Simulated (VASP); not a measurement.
# Band structure of InSe

InSe (space group R3m, No. 160), a = 4.000 Å and c = 24.950 Å. The plot shows bands calculated in VASP with the r²SCAN functional (a plane-wave cutoff of 350 eV and 6 × 6 × 6 k-points). Dots are the computed points. Zero is the top of the valence band.

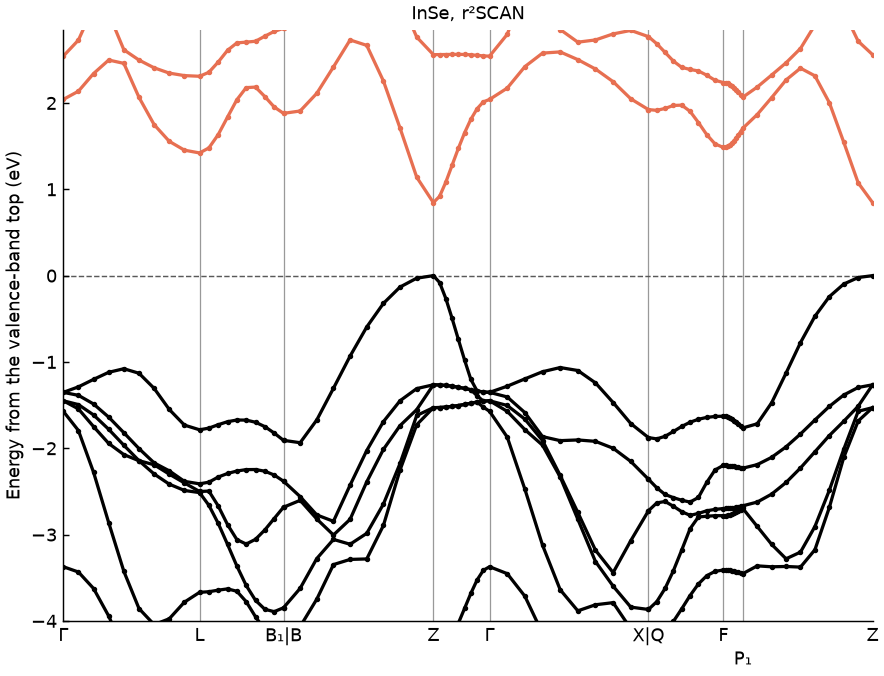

**Where on the path is the highest filled state?** At Z.

**Where does the lowest empty state lie?** At Z.

**Is the gap on this path direct, and how large is it?** Direct, 0.85 eV.

No spin–orbit coupling is included, which for In changes the bands noticeably.

Cost of the run (VASP, SCF and bands, r2SCAN, InSe, 4 atoms, k-mesh 6×6×6, cutoff 350 eV): 11 min of wall time on 8 MPI ranks of AMD EPYC 7R43 (Zen 3), shared host.
